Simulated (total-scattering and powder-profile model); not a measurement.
# Mg₂C₃: the same powder, randomly packed and textured

Mg₂C₃ (space group Pnnm, No. 58), a = 5.292 Å, b = 6.448 Å and c = 3.742 Å (computed by DFT). The lines were simulated for Cu Kα₁ and Kα₂ radiation, once for crystallites that point in all directions alike and once for a sample with a preferred orientation. Lines that stand closer than their width are drawn as one, and each pattern is scaled to its own strongest.

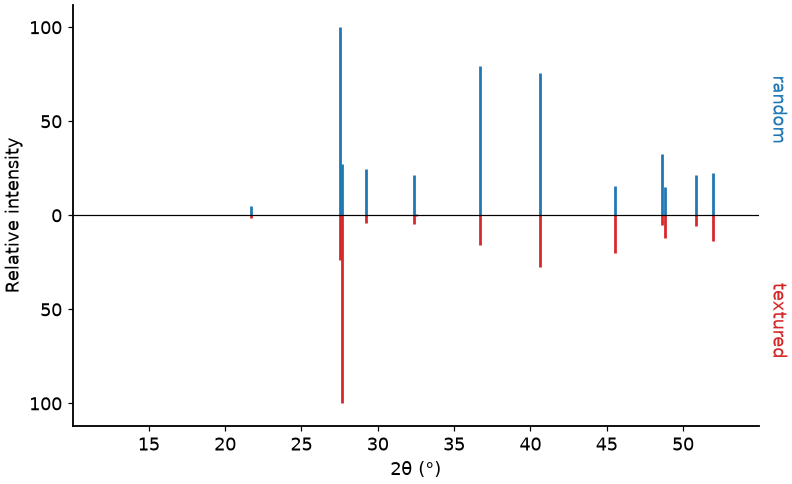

(011) at 27.5° changes most, from 100 % to 24 % of the strongest peak. The texture follows the March–Dollase function with parameter 0.5, under 1: crystallites lie mostly with (010) planes parallel to the sample's surface, as plates do, and reflections of planes near to them gain. Positions don't change, so such a pattern still fits the lattice but not the intensities that the structure alone would give. The run says nothing on whether this crystal structure is the stable one.
